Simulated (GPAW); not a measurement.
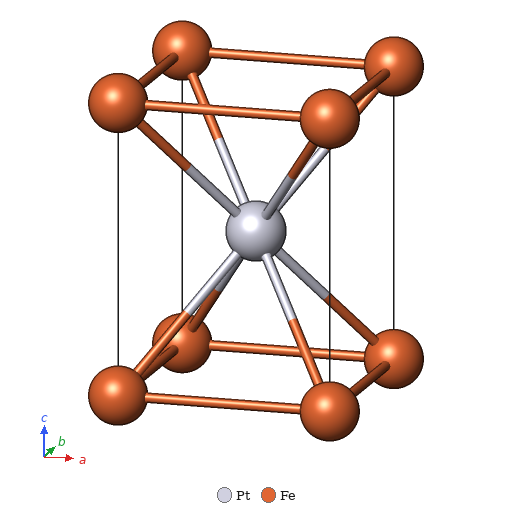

System: FePt, space group P4/mmm (No. 123). The picture shows the conventional cell.

Input of the run:
```
from ase import Atoms
from ase.eos import EquationOfState
from ase.io import Trajectory
from ase.units import GPa
from gpaw import GPAW, PW, setup_paths

setup_paths.insert(0, '.')

atoms = Atoms(['Pt', 'Fe'],
              cell=[[2.7235, 0.0, 0.0],
                    [0.0, 2.7235, 0.0],
                    [0.0, 0.0, 3.72]],
              scaled_positions=[[0.5, 0.5, 0.5],
                                [0.0, 0.0, 0.0]],
              pbc=True)
atoms.set_initial_magnetic_moments([0.0, 3.0])

traj = Trajectory('eos.traj', 'w')
volumes, energies = [], []
for x in [0.94, 0.96, 0.98, 1.0, 1.02, 1.04, 1.06]:
    a = atoms.copy()
    a.set_cell(atoms.cell * x**(1 / 3), scale_atoms=True)
    calc = GPAW(mode=PW(600),
                xc='LDA',
                kpts={'size': (7, 7, 5), 'gamma': True},
                occupations={'name': 'fermi-dirac', 'width': 0.05},
                nbands=24,
                convergence={'density': 1e-05, 'energy': 1e-05},
                maxiter=150,
                txt=f'eos-{x:.2f}.txt')
    a.calc = calc
    energies.append(a.get_potential_energy(force_consistent=True))
    volumes.append(a.get_volume())
    p = -a.get_stress()[:3].mean() / GPa
    calc.write(f'eos-{x:.2f}.gpw')
    traj.write(a)
    print(f'{x:.2f} {volumes[-1]:10.4f} A^3 {energies[-1]:14.6f} eV {p:9.3f} GPa', flush=True)

v0, e0, B = EquationOfState(volumes, energies, eos='birchmurnaghan').fit()
print(f'V0 = {v0:.4f} A^3, E0 = {e0:.6f} eV, B0 = {B / GPa:.2f} GPa')
```

Launched with:
```bash
gpaw-setup -f LDA Fe Pt
OMP_NUM_THREADS=1 python run.py
```

Method: PAW DFT in plane waves, on a grid or in atomic orbitals, collinear spins; energies at scaled volumes of the given cell, shape and fractions fixed, counted from the fit's minimum, third-order Birch-Murnaghan fit (GPAW 26.7.0). Level: LDA, collinear spin.

| setting | value |
| --- | --- |
| k mesh | 7×7×5 |
| occupations | Fermi–Dirac |
| smearing width | 0.05 eV |
| potentials | PAW data sets made by gpaw setup for the functional |
| wave cutoff | 600 eV |
| program settings | basis pw |

Describe the result: the energy, pressure and cell moment against volume. The volume takes the values 12.97, 13.24, 13.52, 13.80, 14.07, 14.35, 14.62 Å³/atom.

A third-order Birch–Murnaghan fit gives V0 = 12.99 Å³/atom, B0 = 246 GPa and B′ = 5.2. The energy rises from 0 meV/atom at volume 12.97 Å³/atom to 124 meV/atom at 14.62 Å³/atom. The pressure falls from 0.15 GPa at volume 12.97 Å³/atom to −21.72 GPa at 14.62 Å³/atom, and changes sign near 12.98 Å³/atom. The cell moment rises from 3.00 μB at volume 12.97 Å³/atom to 3.33 μB at 14.62 Å³/atom.

```json
{"volume (Å³/atom)": "12.97", "energy (meV/atom)": "0", "pressure (GPa)": "0.15", "cell moment (μB)": "3.00"}
{"volume (Å³/atom)": "13.24", "energy (meV/atom)": "4", "pressure (GPa)": "-4.81", "cell moment (μB)": "3.06"}
{"volume (Å³/atom)": "13.52", "energy (meV/atom)": "16", "pressure (GPa)": "-9.16", "cell moment (μB)": "3.11"}
{"volume (Å³/atom)": "13.80", "energy (meV/atom)": "34", "pressure (GPa)": "-12.93", "cell moment (μB)": "3.17"}
{"volume (Å³/atom)": "14.07", "energy (meV/atom)": "59", "pressure (GPa)": "-16.20", "cell moment (μB)": "3.23"}
{"volume (Å³/atom)": "14.35", "energy (meV/atom)": "89", "pressure (GPa)": "-19.11", "cell moment (μB)": "3.29"}
{"volume (Å³/atom)": "14.62", "energy (meV/atom)": "124", "pressure (GPa)": "-21.72", "cell moment (μB)": "3.33"}
```

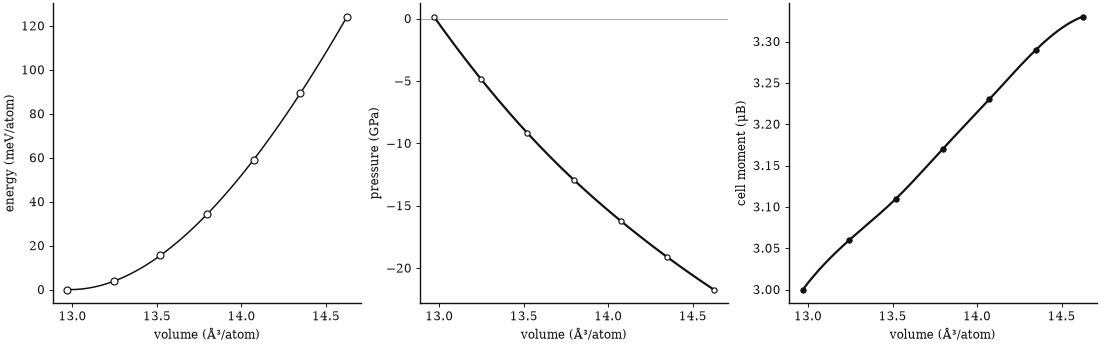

Limits of the calculation: coarse k mesh; the fit and the printed pressures don't fully agree, or the minimum lies near the end of the range; spin-orbit coupling left out, heavy elements; shape and atomic fractions are frozen while scaling, which makes layered, chain and framework solids too stiff.

A run of the LDA equation of state behind this (2 atoms in its input) took 3.1 min (wall time) on one thread of Arm Neoverse V2. The host was shared with other jobs, which can slow a run.
